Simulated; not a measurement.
## Single-point calculation of SnO₂

The run: single-point calculation of SnO₂ (Pnnm, 6 atoms in the cell). Method and program: DFT, LDA, plane waves, PAW, PAW set soft_1, no spin polarisation.

The structure derives from a Materials Project entry. Some settings of this run were made unusual or wrong on purpose.

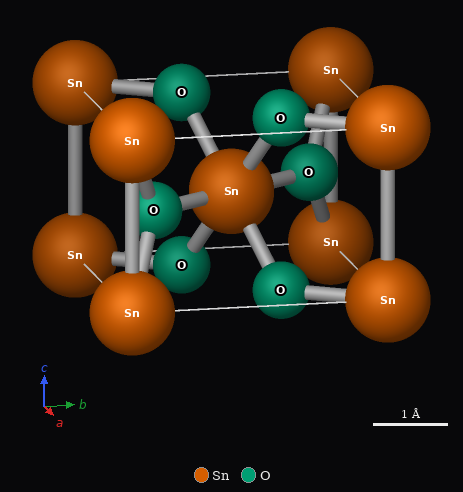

Figure 1. The input geometry (ball-and-stick view of the cell of the calculation, seen slightly off an axis).

What the run reported:

```json
{"quantity": "outcome", "value": "converged"}
{"quantity": "space group (tolerance 0.01 Å)", "value": "Pnnm (58)"}
{"quantity": "electrons treated", "value": "52"}
{"quantity": "free energy", "value": "−13918.6664 eV"}
{"quantity": "Fermi energy", "value": "35.118 eV"}
{"quantity": "gap on the k-point mesh", "value": "6.88 eV"}
{"quantity": "pressure", "value": "1028.29 GPa"}
{"quantity": "largest force (length of the vector)", "value": "11.061 eV/Å"}
{"quantity": "hardware", "value": "2 threads of Arm Neoverse N1, 98 GiB of memory available, shared host"}
{"quantity": "wall time", "value": "9.4 s (CPU time 18 s)"}
{"quantity": "peak memory", "value": "0.35 GiB"}
```

What went wrong:

The input was spoiled on purpose: a lattice far too small (`crystal.lattice`). The atoms are squeezed together and the pressure is enormous. The program still converged, but the numbers can't be taken as results for the intended system. Warnings of the run: the PAW datasets were made with another functional.

Input:
```yaml
crystal:
  lattice:
    - [3.56284604, 0.0, 0.0]
    - [0.0, 3.56322405, 0.0]
    - [0.0, 0.0, 2.40698367]
  atoms:
    - { symbol: Sn, position: [0.5, 0.5, 0.5] }
    - { symbol: Sn, position: [0.0, 0.0, 0.0] }
    - { symbol: O, position: [0.2498695594, 0.3607957538, 0.0] }
    - { symbol: O, position: [0.7498695594, 0.1392042462, 0.5] }
    - { symbol: O, position: [0.2501304406, 0.8607957538, 0.5] }
    - { symbol: O, position: [0.7501304406, 0.6392042462, 0.0] }
basis:
  ecutwfc: 520.0
kpoints:
  mp_grid: { grid: [6, 6, 10] }
hamiltonian:
  xc: lda
  pseudopotentials: { kind: paw, paw: { folder: soft_1 } }
scf:
  occupations: { method: gaussian, width: 0.05 }
  max_iter: 60
output:
  forces: true
  eigenvalues: true
  stress: true
```

Launched with:
```bash
dft run input.yaml --threads 2 --pin off --max-ram 4096MiB --backend cpu --events-out ev --progress --plain --runs-dir out
```

The program's output:
```
Warning: [file] the record states the generating functional pbe (its physics header spells it `PBE`), which answers neither for hamiltonian.xc's functional nor for the lda family's — results may be inconsistent (PPs are generated against a specific XC)
Warning: [file] the record states the generating functional pbe (its physics header spells it `PBE`), which answers neither for hamiltonian.xc's functional nor for the lda family's — results may be inconsistent (PPs are generated against a specific XC)
Engine: dft, aarch64-unknown-linux-gnu
Pseudopotentials: kind: paw
Pseudopotential: Sn, paw, valence charge 14, recommended cutoff 420 eV (normal), [file]
Pseudopotential: O, paw, valence charge 6, recommended cutoff 420 eV (normal), [file]
Functional definition: SPW92
  exchange = slater_x
  correlation = pw_c
Crystal: 6 atoms, lattice volume = 30.557 Å³
Basis set: ecut = 520 eV, 817 PW (Γ)
Bands: 32, of which v1, the nominal top of the filled ones, is band 26 counted from 1 (25 counted from 0)
Symmetry: 8 space group operations
Space group: Pnnm (ITA 58), of the structure as read, at distance tolerance 3.1e-5 Å
k-points: 96 of 360
Non-local potential: Sn, projectors of the file, l = 0: 2, l = 1: 2, l = 2: 2, l = 3: 1
Non-local potential: O, projectors of the file, l = 0: 2, l = 1: 2, l = 2: 1
PAW form: soft (Blöchl's): semilocal exchange-correlation on the pseudo side does not see the compensation charge
PAW frozen core: Sn, regenerated for the run's functional, and the local potential with it (the file was generated under x = pbe(κ = 0.804, μ = 0.2195149727645171), c = pbe(β = 0.06672455060314922))
PAW frozen core: O, regenerated for the run's functional, and the local potential with it (the file was generated under x = pbe(κ = 0.804, μ = 0.2195149727645171), c = pbe(β = 0.06672455060314922))
PAW one-centre angular grid: Sn, 590 points (default); XC on 64 Gauss nodes
PAW one-centre angular grid: O, 110 points (default); XC on 64 Gauss nodes
Initial density: superposition of atomic densities (chi_scale 0.1, normalization cell, long waves kept (reshape's long-wave potential 0.00 eV rms))
Initial wavefunctions: pseudopotential atomic-orbital guess
Functional: x = slater, c = lda
SCF iter   1: F=—  HF=-13927.567440 eV  |F-HF|=—  |Δ(HF+E_count)|=         —  Δρ=3.49e-1  dr2=2.17e1  ethr=3.10e-3  ⟨swp⟩=10.2  Hψ=19465  notcnv=0
preconditioner: auto → none  [insulator: Δε(μ)=10.194 eV  Ē_g=29.646 eV  σ=0.050 eV  W_gap=1.00  n_scr=10 (ndim 8)  ℏωp=48.4 eV  f_vac=0.000  D(μ)=0.00/eV (n_scr^D=0)  ε∞_Penn≈3.7]
SCF iter   2: F=—  HF=-13918.753056 eV  |F-HF|=—  |Δ(HF+E_count)|=    8.81e0  Δρ=5.50e-2  dr2=3.19e-1  ethr=3.10e-3  ⟨swp⟩=5.0  Hψ=10213  notcnv=0  defer=177
SCF iter   3: F=—  HF=-13918.649914 eV  |F-HF|=—  |Δ(HF+E_count)|=   1.03e-1  Δρ=2.00e-2  dr2=3.79e-2  ethr=6.14e-4  ⟨swp⟩=3.9  Hψ=8196  notcnv=0  defer=177
SCF iter   4: F=—  HF=-13918.664145 eV  |F-HF|=—  |Δ(HF+E_count)|=   1.42e-2  Δρ=5.14e-3  dr2=2.12e-3  ethr=7.28e-5  ⟨swp⟩=2.7  Hψ=6033  notcnv=0  defer=177
SCF iter   5: F=—  HF=-13918.666393 eV  |F-HF|=—  |Δ(HF+E_count)|=   2.25e-3  Δρ=2.00e-4  dr2=5.57e-6  ethr=4.08e-6  ⟨swp⟩=2.2  Hψ=5544  notcnv=0  defer=81
automatic band count: iteration 5 solves 31 bands in place of 32: the levels show a gap, and the empty bands left out lie too high to hold charge; the band table lists the bands solved (type scf.n_extra_bands for more)
SCF iter   6: F=—  HF=-13918.666406 eV  |F-HF|=—  |Δ(HF+E_count)|=   1.29e-5  Δρ=8.75e-5  dr2=6.55e-7  ethr=1.07e-8  ⟨swp⟩=4.3  Hψ=8566  notcnv=0  defer=81
SCF iter   7: F=-13918.666406 eV  HF=-13918.666406 eV  |F-HF|=4.15e-9  |Δ(HF+E_count)|=   4.20e-7  Δρ=6.14e-6  dr2=5.69e-9  ethr=1.92e-10  ⟨swp⟩=18.3  Hψ=23292  notcnv=0
SCF 1 converged in 7 iterations: F = -13918.666406 eV  dr2 = 5.69e-9
  greatest PAW one-centre occupation: 1.008 electrons in one spin orbital (limit 2), on the Sn atom at site 0 (counted from 0), in its partial waves of l = 2
```

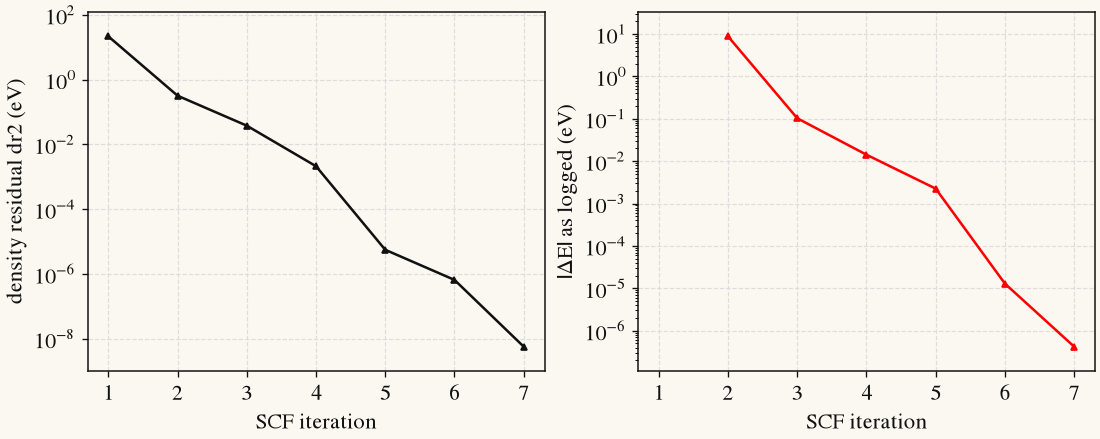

Figure 2. Convergence of the self-consistent field: density residual dr2 and size of the energy change against the SCF iteration. The residual falls at every step.

```
SCF converged after 7 iterations
Free energy (F): -13918.666406 eV
Harris-Foulkes:  -13918.666406 eV  (|F-HF|=4.15e-9)
Internal energy: -13918.666406 eV  (E = F + TS)
E sigma→0 (E₀):  -13918.666406 eV
Fermi energy:    35.118240 eV
--- Per-component energies (eV) ---
  E_band       = 827.378069
  E_kinetic    = 1208.328735
  E_local      = -1296.960638  (includes V_loc(G=0)·N_el)
  E_nonlocal   = 594.866809
  E_hartree    = 890.300592
  E_xc         = -572.349971
  E_vxc        = -576.288396  (∫ρ·V_xc dr)
  E_paw        = -9110.815639  (= ΣΔE_a)
  E_vpaw       = -883.174234  (= ΣTr[D̂ρ^β])
  E_aug_tail   = 0.001241  (compensation charges beyond the density's cutoff)
  E_ewald      = -5633.275002
  E_core_change = 1.237468  (= ΣΔE_core)
  E_smearing   = -0.000000  (= −TS)
  E_closure    = 0.000000  (closes the sum)
  Σ components = -13918.666406   (vs F -13918.666406, Δ=0.00e0)
--- Forces (eV/Å), atoms counted from 1 ---
  atom   1  Sn     0.00000000     0.00000000     0.00000000
  atom   2  Sn    -0.00000000     0.00000000     0.00000000
  atom   3  O    -10.37224687     3.84350145     0.00000000
  atom   4  O    -10.37224687    -3.84350145     0.00000000
  atom   5  O     10.37224687     3.84350145     0.00000000
  atom   6  O     10.37224687    -3.84350145     0.00000000
  max |Σ_I F_I| component: 1.78e-15 eV/Å
--- Stress (GPa, compression-positive) ---
      987.395809       0.000000       0.000000
        0.000000     937.812852       0.000000
        0.000000       0.000000    1159.670558
  P = ⅓ Tr σ = 1028.2931 GPa (10282.931 kbar)
--- Band table (eV; the first three rows and the last of 96) ---
  k-point 0: bands = ["0.4646", "1.6247", "5.7573", "6.6743", "7.4475", "7.4644", "7.6129", "7.9233", "8.7471", "9.9168", "10.2504", "10.5175", "10.5432", "16.3228", "18.9797", "20.5248", "21.2800", "22.7030", "24.8229", "25.3135", "26.3194", "26.9361", "27.0300", "30.3988", "30.7516", "31.6764", "39.7682", "40.3446", "40.8523", "41.7981", "47.1590"]
  k-point 1: bands = ["0.7362", "1.8303", "5.9305", "6.1598", "6.3894", "6.8784", "7.5783", "9.1198", "9.2521", "9.8816", "10.4911", "10.5067", "11.0116", "16.2292", "19.3676", "19.4453", "21.6290", "22.9260", "24.9224", "25.1846", "26.0690", "26.8810", "27.0412", "29.7181", "30.3157", "31.2682", "40.3907", "41.1725", "41.3367", "41.9271", "46.2144"]
  k-point 2: bands = ["1.4912", "2.3764", "4.7727", "5.0051", "6.4249", "7.4555", "7.9039", "9.0461", "9.1346", "9.8019", "10.4056", "11.9640", "12.4940", "15.9079", "17.4875", "20.6532", "21.8116", "23.3186", "23.8593", "25.3623", "25.7908", "26.5638", "26.7244", "28.7556", "29.4823", "30.1729", "41.8532", "41.9402", "42.5071", "42.9462", "45.9479"]
  k-point 95: bands = ["2.4409", "2.4409", "4.4406", "4.4406", "7.8130", "7.8130", "9.7024", "9.7024", "10.2764", "10.2764", "11.3601", "11.3601", "14.8873", "14.8873", "16.0316", "16.0316", "19.3908", "19.3908", "25.8596", "25.8596", "26.6250", "26.6250", "28.6067", "28.6067", "29.0928", "29.0928", "40.3804", "40.3804", "43.2928", "43.2928", "46.4113"]
```
